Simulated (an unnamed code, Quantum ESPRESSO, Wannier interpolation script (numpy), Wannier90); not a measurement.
# CdTe: spin Hall conductivity from Wannier functions

Aim: the intrinsic spin Hall conductivity of CdTe and its change with filling.

Calculated with the unnamed code; PBE, plane waves, spinors with spin–orbit coupling; Wannier interpolation.

The database entry behind the starting cell differs from later determinations by our own check (an axis about 1.1 % short against later determinations), so it need not match the best structure at ambient conditions.

## (1) The starting structure

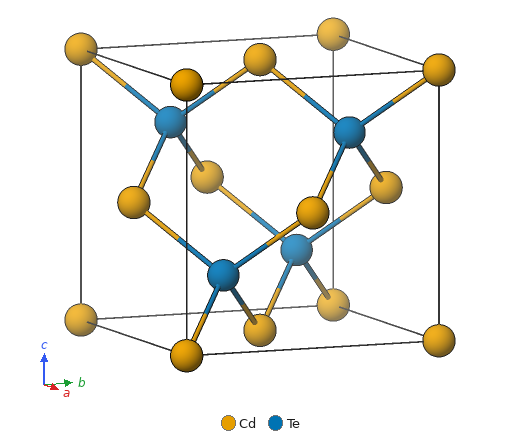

Start, viewed slightly off an axis; cadmium orange, tellurium blue. This picture shows the conventional cell, with its axes. Bonds to atoms that aren't drawn are left out. Some periodic images of atoms are drawn too.

The cell is taken from the Crystallography Open Database. 

## (2) Self-consistent run

Without spin–orbit coupling the spin Hall conductivity of a non-magnetic crystal vanishes, so the run uses two-component states. It also sets the energy scale for the windows of the Wannier step. A path through the zone is solved too, as a test for the model.

The input, input.yaml:

```yaml
crystal:
  lattice:
    - [0.0, 3.205, 3.205]
    - [3.205, 0.0, 3.205]
    - [3.205, 3.205, 0.0]
  atoms:
    - { symbol: Cd, position: [0.0, 0.0, 0.0] }
    - { symbol: Te, position: [0.25, 0.25, 0.25] }
kpoints:
  mp_grid: { grid: [6, 6, 6] }
  band_path:
    path:
      - [0.0, 0.0, 0.0]
      - [-0.5, -0.5, 0.0]
      - [-0.375, -0.375, 0.25]
      - [-0.375, 0.0, 0.375]
      - [0.0, 0.0, 0.0]
      - [0.0, 0.0, 0.5]
    npoints: 15
scf:
  occupations: { method: fermi_dirac, width: 0.05 }
  n_extra_bands: 4
  max_iter: 120
hamiltonian:
  xc: pbe
magnetization:
  noncollinear: true
  spin_orbit: true
output:
  write_bands: true
  eigenvalues: true
checkpoint:
  write: ck
```

Run with:

```bash
$ dft run input.yaml --threads 2 --pin off --max-ram 6144MiB --backend cpu --events-out ev --progress --plain --runs-dir out
```

Numbers of over 12 decimals in the logs are rounded to 6 here.

The log of the run:

```text
scf.n_extra_bands = 4 over 36 filled bands (N_el = 36.0): the run solves 40 bands
Engine: dft, aarch64-unknown-linux-gnu
Pseudopotentials: kind: paw_fr
Pseudopotential: Cd, paw_fr, valence charge 20, recommended cutoff 420 eV (normal), Cd.paw#standard-fr
Pseudopotential: Te, paw_fr, valence charge 16, recommended cutoff 420 eV (normal), Te.paw#standard-fr
Functional definition: PBE
  parameter kappa = 0.804
  parameter beta = 0.066725
  exchange = pbe_x(kappa = kappa, mu = beta*pi^2/3)
  correlation = pbe_c(beta = beta)
non-collinear run that drives no moment, with spin-orbit: no starting moment large enough to seed its density (crystal.atoms[].spin), no starting occupations that ask for one, no magnetisation constraint and no magnetic field, so the semilocal B_xc is pinned to zero
Crystal: 2 atoms, lattice volume = 65.844 Å³
Basis set: ecut = 420 eV, 1243 PW (Γ)
Bands: 40, of which v1, the nominal top of the filled ones, is band 36 counted from 1 (35 counted from 0)
Symmetry: 24 space group operations + 24 with time reversal
Magnetic group: BNS 216.75 (UNI 1577), of the structure as read, at distance tolerance 4.0e-5 Å
k-points: 16 of 216 (time reversal used)
Projection manifold: j_resolved (fully-relativistic pseudo-atomic orbitals)
Non-local potential: Cd, projectors of the file, l = 0: 3, l = 1: 4, l = 2: 4, l = 3: 2
Non-local potential: Te, projectors of the file, l = 0: 2, l = 1: 4, l = 2: 4, l = 3: 4
PAW form: soft (Blöchl's): semilocal exchange-correlation on the pseudo side does not see the compensation charge
PAW one-centre angular grid: Cd, 590 points (default); XC on 64 Gauss nodes
PAW one-centre angular grid: Te, 590 points (default); XC on 64 Gauss nodes
Initial density: superposition of atomic densities (chi_scale 0.1, normalization cell, long waves kept (reshape's long-wave potential 0.00 eV rms))
Initial wavefunctions: pseudopotential atomic-orbital guess
Functional: x = pbe(κ = 0.804, μ = 0.219515), c = pbe(β = 0.066725)
SCF iter   1: F=—  HF=-15240.701051 eV  |F-HF|=—  |Δ(HF+E_count)|=         —  Δρ=2.29e-2  dr2=2.38e-1  dr2_m=0.00e0 (ungated)  ethr=3.10e-3  |M|=0.00e0 ∫|m|=0.00e0 μB  |m|>n=0.0e0 m-floor=0.0e0 τ_xc=0.0e0  β_m=0.30  ⟨swp⟩=9.1  Hψ=3272  notcnv=0
preconditioner: auto → none  [insulator: Δε(μ)=0.557 eV  Ē_g=10.364 eV  σ=0.050 eV  W_gap=0.99  n_scr=14 (ndim 8)  ℏωp=19.4 eV  f_vac=0.142  D(μ)=0.00/eV (n_scr^D=0)  ε∞_Penn≈4.5]
SCF iter   2: F=—  HF=-15240.659704 eV  |F-HF|=—  |Δ(HF+E_count)|=   4.13e-2  Δρ=1.29e-2  dr2=7.58e-2  dr2_m=0.00e0 (ungated)  ethr=6.61e-4  |M|=0.00e0 ∫|m|=0.00e0 μB  |m|>n=0.0e0 m-floor=0.0e0 τ_xc=0.0e0  β_m=0.46  ⟨swp⟩=2.9  Hψ=1063  notcnv=0
SCF iter   3: F=—  HF=-15240.653512 eV  |F-HF|=—  |Δ(HF+E_count)|=   6.19e-3  Δρ=4.20e-3  dr2=7.42e-3  dr2_m=0.00e0 (ungated)  ethr=2.11e-4  |M|=0.00e0 ∫|m|=0.00e0 μB  |m|>n=0.0e0 m-floor=0.0e0 τ_xc=0.0e0  β_m=0.51  ⟨swp⟩=3.1  Hψ=924  notcnv=0
SCF iter   4: F=—  HF=-15240.653880 eV  |F-HF|=—  |Δ(HF+E_count)|=   3.69e-4  Δρ=6.34e-4  dr2=9.28e-5  dr2_m=0.00e0 (ungated)  ethr=2.06e-5  |M|=0.00e0 ∫|m|=0.00e0 μB  |m|>n=0.0e0 m-floor=0.0e0 τ_xc=0.0e0  β_m=0.59  ⟨swp⟩=3.0  Hψ=1381  notcnv=0
SCF iter   5: F=—  HF=-15240.653937 eV  |F-HF|=—  |Δ(HF+E_count)|=   5.63e-5  Δρ=1.43e-4  dr2=5.05e-6  dr2_m=0.00e0 (ungated)  ethr=2.58e-7  |M|=0.00e0 ∫|m|=0.00e0 μB  |m|>n=0.0e0 m-floor=0.0e0 τ_xc=0.0e0  β_m=0.66  ⟨swp⟩=2.1  Hψ=1100  notcnv=0
SCF iter   6: F=—  HF=-15240.653944 eV  |F-HF|=—  |Δ(HF+E_count)|=   6.92e-6  Δρ=2.05e-5  dr2=1.64e-7  dr2_m=0.00e0 (ungated)  ethr=1.40e-8  |M|=0.00e0 ∫|m|=0.00e0 μB  |m|>n=0.0e0 m-floor=0.0e0 τ_xc=0.0e0  β_m=0.74  ⟨swp⟩=2.0  Hψ=930  notcnv=0
SCF iter   7: F=-15240.653944 eV  HF=-15240.653944 eV  |F-HF|=3.79e-9  |Δ(HF+E_count)|=   2.89e-7  Δρ=3.02e-6  dr2=6.68e-9  dr2_m=0.00e0 (ungated)  ethr=2.78e-10  |M|=0.00e0 ∫|m|=0.00e0 μB  |m|>n=0.0e0 m-floor=0.0e0 τ_xc=0.0e0  ⟨swp⟩=5.4  Hψ=1865  notcnv=0
SCF 1 converged in 7 iterations: F = -15240.653944 eV  dr2 = 6.68e-9
  greatest PAW one-centre occupation: 1.000 electrons in one spin orbital (limit 2), on the Cd atom at site 0 (counted from 0), in its partial waves of l = 0
NSCF: frozen V_eff on 76 k-points
SCF converged after 7 iterations
Magnetization: |M| = 0.0000 μB,  M = (+0.0000, +0.0000, +0.0000) μB
Absolute magnetization: 0.0000 μB (∫|m|)
  site 0: m = (+0.0000, +0.0000, +0.0000) μB, |m| = 0.0000 μB  (R = 1.14 Å)
  site 1: m = (+0.0000, +0.0000, +0.0000) μB, |m| = 0.0000 μB  (R = 1.14 Å)
Free energy (F): -15240.653944 eV
Harris-Foulkes:  -15240.653944 eV  (|F-HF|=3.79e-9)
Internal energy: -15240.653921 eV  (E = F + TS)
E sigma→0 (E₀):  -15240.653932 eV
Entropy (-TS):   -0.000023 eV (-0.011 meV/atom)
Fermi energy:    8.537513 eV
--- Per-component energies (eV) ---
  E_band       = -776.311013
  E_kinetic    = 686.883372
  E_local      = -5346.302767  (includes V_loc(G=0)·N_el)
  E_nonlocal   = -278.168836
  E_hartree    = 2703.812253
  E_xc         = -301.817296
  E_vxc        = -326.777833  (∫ρ·V_xc dr)
  E_paw        = -8750.315141  (= ΣΔE_a)
  E_vpaw       = -919.566427  (= ΣTr[D̂ρ^β])
  E_aug_tail   = -0.000205  (compensation charges beyond the density's cutoff)
  E_ewald      = -3954.745301
  E_smearing   = -0.000023  (= −TS)
  E_closure    = 0.000000  (closes the sum)
  Σ components = -15240.653944   (vs F -15240.653944, Δ=0.00e0)
--- Band table (eV; the first three rows and the last of 16) ---
  k-point 0: bands = [... 32 lower, 8.2190, 8.2190, 8.2190, 8.2190, 8.8200, 8.8200, 12.2924, 12.2924]
  k-point 1: bands = [... 32 lower, 7.4432, 7.4432, 7.9561, 7.9747, 9.8902, 9.8902, 12.6584, 12.6584]
  k-point 2: bands = [... 32 lower, 7.0150, 7.0150, 7.5406, 7.5574, 9.9149, 9.9149, 13.0767, 13.0767]
  k-point 15: bands = [... 32 lower, 5.3189, 5.6614, 5.7663, 5.7953, 11.5394, 11.7240, 11.7265, 11.8274]
```

It took 17 s on 2 threads of Arm Neoverse V1, shared host; peak memory 0.5 GiB.

Numbers from this step:

| Quantity | Value |
| --- | --- |
| Fermi energy | 8.538 eV |
| gap, the smaller of mesh and path | 0.601 eV |

The run, held to time reversal, converged; its Fermi energy lies at 8.54 eV on this program's zero.

## (3) Overlaps and projections

Hall sums need up to millions of k-points, far too many to solve directly. Wannier functions carry the Hamiltonian from a coarse mesh to any point. States in the frozen window are kept exactly on the mesh, and the wide outer window gives the s and p orbitals states to project on.

Trial orbitals: Cd 5s, Cd 4d, Te 5s and Te 5p (20 spinor functions). The windows are counted from 8.52 eV, midway between the highest filled and the lowest empty state of the run before: outer to 10.0 eV above it, frozen to -0.1 eV.

input.yaml, the sections that differ from step 2:

```yaml
kpoints:
  mp_grid: { grid: [6, 6, 6] }
checkpoint:
  read: ck
output:
  wannier:
    kmesh: [4, 4, 4]
    projections:
      - { species: Cd, l: s, shell: 5 }
      - { species: Cd, l: d, shell: 4 }
      - { species: Te, l: s, shell: 5 }
      - { species: Te, l: p, shell: 5 }
    seedname: w
    disentanglement: { window: [-3.56, 18.52], frozen_window: [-3.56, 8.47] }
# crystal, scf, hamiltonian, magnetization: as in step 2
```

The log of the run:

```text
[...]
Crystal: 2 atoms, lattice volume = 65.844 Å³
Basis set: ecut = 420 eV, 1243 PW (Γ)
Bands: 40, of which v1, the nominal top of the filled ones, is band 36 counted from 1 (35 counted from 0)
[... 1 set-up line left out ...]
[...]
k-points: 16 of 216 (time reversal used)
Projection manifold: j_resolved (fully-relativistic pseudo-atomic orbitals)
[...]
Stability of the state it starts from, as read at its close in the noncollinear treatment: not read negative (Ritz values of 1 − χ₀K, real part plus size of imaginary part, from 0.93 to 1.1, by its mixing steps under the symmetry group of the SCF that read it)
[...]
iter 1 solved again at ethr=5.47e-7 eV; its pass at ethr=3.10e-3 eV (dr2=1.97e-4 eV) is discarded
SCF iter   1: F=—  HF=-15240.653945 eV  |F-HF|=—  |Δ(HF+E_count)|=         —  Δρ=4.17e-6  dr2=1.05e-8  dr2_m=0.00e0 (ungated)  ethr=5.47e-7  |M|=0.00e0 ∫|m|=0.00e0 μB  |m|>n=0.0e0 m-floor=0.0e0 τ_xc=0.0e0  β_m=0.30  ⟨swp⟩=3.0  Hψ=4905  notcnv=0
eigensolver tolerance schedule: the retry pair's looser diagonalisation over-reported the residual by 18857.08 of it (diagonalisation noise at an unbounded share of the residual, at the tolerance the schedule requests for it); recorded, not acted on — ethr = c·dr2/N_el stays at c = 1.0e-1
[...]
SCF iter   2: F=—  HF=-15240.653944 eV  |F-HF|=—  |Δ(HF+E_count)|=   1.47e-6  Δρ=1.82e-6  dr2=2.27e-9  dr2_m=0.00e0 (ungated)  ethr=2.90e-11  |M|=0.00e0 ∫|m|=0.00e0 μB  |m|>n=0.0e0 m-floor=0.0e0 τ_xc=0.0e0  β_m=0.38  ⟨swp⟩=7.2  Hψ=2267  notcnv=0
SCF iter   3: F=-15240.653944 eV  HF=-15240.653944 eV  |F-HF|=1.17e-9  |Δ(HF+E_count)|=   2.44e-9  Δρ=1.05e-6  dr2=5.63e-10  dr2_m=0.00e0 (ungated)  ethr=6.30e-12  |M|=0.00e0 ∫|m|=0.00e0 μB  |m|>n=0.0e0 m-floor=0.0e0 τ_xc=0.0e0  ⟨swp⟩=1.0  Hψ=1630  notcnv=0
SCF 1 converged in 3 iterations: F = -15240.653944 eV  dr2 = 5.63e-10
[...]
NSCF: frozen V_eff on 10 k-points
the Wannier pass solved 10 of the 64 points of its mesh, and has the states at the others by symmetry: states obtained by the crystal's operations at points that were solved too leave a residual of 4.18e-13 eV (read by the count's bands and the next), within 5.56e-6 eV
[...]
SCF converged after 3 iterations
Magnetization: |M| = 0.0000 μB,  M = (+0.0000, +0.0000, +0.0000) μB
Absolute magnetization: 0.0000 μB (∫|m|)
  site 0: m = (+0.0000, +0.0000, +0.0000) μB, |m| = 0.0000 μB  (R = 1.14 Å)
  site 1: m = (+0.0000, +0.0000, +0.0000) μB, |m| = 0.0000 μB  (R = 1.14 Å)
Free energy (F): -15240.653944 eV
[...]
Internal energy: -15240.653921 eV  (E = F + TS)
E sigma→0 (E₀):  -15240.653932 eV
Entropy (-TS):   -0.000023 eV (-0.011 meV/atom)
Fermi energy:    8.537551 eV
[...]
--- Band table (eV; the first three rows and the last of 16) ---
  k-point 0: bands = [... 32 lower, 8.2191, 8.2191, 8.2191, 8.2191, 8.8200, 8.8200, 12.2924, 12.2924]
  k-point 1: bands = [... 32 lower, 7.4432, 7.4432, 7.9561, 7.9748, 9.8902, 9.8902, 12.6585, 12.6585]
  k-point 2: bands = [... 32 lower, 7.0151, 7.0151, 7.5406, 7.5575, 9.9149, 9.9149, 13.0767, 13.0767]
  k-point 15: bands = [... 32 lower, 5.3189, 5.6614, 5.7664, 5.7954, 11.5394, 11.7240, 11.7265, 11.8274]
```

Wall time 15 s (2 threads); peak memory 0.53 GiB; 27 s of CPU time.

The run wrote the overlaps, projections and energies for the next step.

## (4) Interpolation on dense meshes

Now the model is summed over the zone. Several meshes show the convergence; the finer ones use the symmetry of the state to skip equivalent points.

A script picks the subspace from the projections, lowers the spread by a short descent, and takes spin and orbital operators from the orthonormalised projections. Pairs of states closer than 0.02 eV are damped in the spin and orbital sums (the key broadening serves the optics alone). Meshes are rounded to multiples of the Wannier mesh, and the results are averaged over the point group, which imposes its zeros and equalities. The tops of the windows are set anew from the energies on the Wannier mesh. 

The input, berry.in:

```
seed = w
model = projections
fermi_energy = 8.51951
temperature = 100
threads = 2
meshes = 28 28 28  56 56 56  84 84 84
reduce_mesh = true
outer_window = -3.56 18.02
frozen_window = -3.56 8.72
subspace_iterations = 15
spread_steps = 150
start = atomic
broadening = 0.1
plane = -0.0 -0.5 -0.5  0 1 0  0 0 1
plane_points = 61
bands_file = bands.tsv
path = 0 0 0  -0.5 -0.5 0  -0.375 -0.375 0.25  -0.375 0 0.375  0 0 0  0 0 0.5
check_window = 0.6
```

Run with:

```bash
$ python berry.py berry.in
```

The log of the run:

```text
Wannier interpolation of Berry-phase quantities

 bands 56, functions 20, k-points 64 (4 4 4), neighbours 8
 states in the outer window: 28 to 34; frozen: 18 to 18
 subspace: Omega_I = 22.8394 A^2 after 15 iterations; least singular value of the projections 4.93e-01; spread descent 13 steps; share on the trial orbitals 0.9909
 total spread 29.4768 A^2
   n      centre (A)                     spread (A^2)
   1    0.0000    0.0000    0.0000     2.5907
   2    0.0000    0.0000    0.0000     2.5907
   3    0.0000    0.0000    0.0000     0.5746
   4    0.0000    0.0000    0.0000     0.5746
   5    0.0000    0.0000    0.0000     0.5943
   6    0.0000    0.0000    0.0000     0.5943
[...]
sums are averaged over 48 operations of the point group (24 with time reversal)

 bands on the path within 0.6 eV of the Fermi level: miss against the run's own, r.m.s. 104.5 meV, largest 331 meV (84 levels)
 model ready after 2 s

 anomalous Hall conductivity at the Fermi level (S/cm)
   mesh            T = 0: yz          zx          xy    |  T: yz          zx          xy       seconds   points summed
   28   28   28          0.0         0.0         0.0  |         0.0         0.0         0.0       9.2     21952
   56   56   56          0.0         0.0         0.0  |         0.0         0.0         0.0       3.1      6656
   84   84   84          0.0         0.0         0.0  |         0.0         0.0         0.0       7.8     18304
 mesh 28 28 28: spin Hall z:xy x:yz y:zx     -12.5     -12.5     -12.5; orbital     -63.2     -63.2     -63.2; Nernst   0.000   0.000   0.000
 mesh 56 56 56: spin Hall z:xy x:yz y:zx     -12.5     -12.5     -12.5; orbital     -63.2     -63.2     -63.2; Nernst   0.000   0.000   0.000
 mesh 84 84 84: spin Hall z:xy x:yz y:zx     -12.5     -12.5     -12.5; orbital     -63.2     -63.2     -63.2; Nernst   0.000   0.000   0.000
 largest part removed by the averaging on the shifted mesh 28 28 28 (noise of model and mesh): ahc 0, shc 0, ohc 0

 at the Fermi level, T = 100 K: states below 18.000, density of states 0.000 /eV a cell
[...]
plasma energies xx yy zz (eV):    0.000    0.000    0.000
[...]
spin Hall conductivity ((hbar/e) S/cm); rows current, columns field
   x         0.0        0.0        0.0
             0.0        0.0      -12.5
             0.0       12.5        0.0
   y         0.0        0.0       12.5
             0.0        0.0        0.0
           -12.5        0.0        0.0
   z         0.0      -12.5        0.0
            12.5        0.0        0.0
             0.0        0.0        0.0
 orbital (atom-centred) Hall conductivity ((hbar/e) S/cm); rows current, columns field
   x         0.0        0.0        0.0
             0.0        0.0      -63.2
             0.0       63.2        0.0
   y         0.0        0.0       63.2
             0.0        0.0        0.0
           -63.2        0.0        0.0
   z         0.0      -63.2        0.0
            63.2        0.0        0.0
             0.0        0.0        0.0
[...]
curvature map on 61 x 61 points: largest |Omega| x y z (A^2)        0.0        2.9        2.9

 done after 23 s
```

It took 24 s on 2 threads; peak memory 0.18 GiB; 43 s of CPU time.

The model misses the run's bands near the Fermi energy by more than 50 meV r.m.s. or 400 meV, so its sums are not taken as properties.

This step gave:

```yaml
least_singular_value_of_the_projections: 0.4933
miss_along_the_path_near_the_fermi_energy_r_m_s: 0.1045 eV
miss_along_the_path_near_the_fermi_energy_largest: 0.3312 eV
```

## (5) What came out

```yaml
hall_conductivities: none obtained
```

What this shows: No Hall value is taken from this chain: the model missed its limits, as told above.

[Logs and program files are shortened in this print: banners, set-up blocks, solver, clock and traceback lines can be left out without a mark of their own.]

[Logs are printed without paths, hosts, clocks, repeated set-up lines and the standing remarks that a program may print on its own settings, such as how far it seeks lower states.]

[Hosts, paths, dates, database ids (printed as entryN), source tags and the programs' standing remarks are cut or masked in the printed files.]

[Where a cell is said to come from a database of computed structures, the database is the Materials Project.]

[Lattice constants of own cells that a recipe calls measured were typed without a cited source.]

[This study's Quantum ESPRESSO runs used version 7.5.]
